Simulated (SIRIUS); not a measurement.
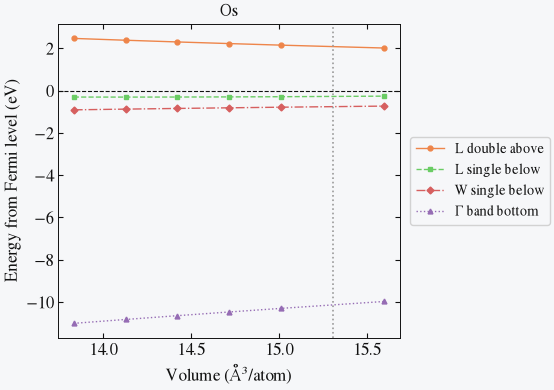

Levels at named k points against volume, from the Fermi level of each run. Each is named by its point, its degeneracy (spin aside) and its side of the Fermi level at the middle volume, where it is the nearest level on that side; the band bottom is the lowest valence level above the core-like shells. One run is left out (dotted line).

System: fcc Os, space group Fm-3m, 1 atom in the primitive cell. The cell is scaled at fixed shape and fractional positions; at the middle volume, cubic a = 3.890 Å. SIRIUS; PBE, all-electron FP-LAPW, no spin polarisation, no spin-orbit coupling, 12×12×12 k mesh, Fermi-Dirac smearing of 0.05 eV.

```
       volume  L double above (eV)  L single below (eV)  W single below (eV)  Γ band bottom (eV)
13.83 Å³/atom                 2.47                −0.30                −0.91              −11.01
14.13 Å³/atom                 2.38                −0.30                −0.87              −10.82
14.42 Å³/atom                 2.30                −0.30                −0.84              −10.65
14.72 Å³/atom                 2.23                −0.30                −0.81              −10.47
15.01 Å³/atom                 2.15                −0.29                −0.78              −10.30
15.60 Å³/atom                 2.02                −0.26                −0.73               −9.97
```

**Estimate the levels at 15.30 Å³/atom.**

Fits against the logarithm of the volume give +2.08 eV for L double above, −0.28 eV for L single below, −0.76 eV for W single below and −10.13 eV for Γ band bottom. The run gives +2.08, −0.28, −0.76 and −10.13 eV; the largest miss is under 0.01 eV.

**How does the occupied bandwidth scale with volume?**

The Fermi level lies 11.01 eV above the band bottom at the smallest volume and 9.97 eV at the largest, a power law of about V^−0.82.

Spin-orbit coupling is left out, which matters for Os. This isn't the form of Os at room conditions, which is hcp. The Fermi level is that of this mesh and smearing.

Wall times: PBE single point, 34 s; PBE equation of state (6 runs), 34 to 38 s each. They ran on one thread of Arm Neoverse V2. This isn't a like-for-like benchmark. The hosts were shared with other jobs, which can slow a run.
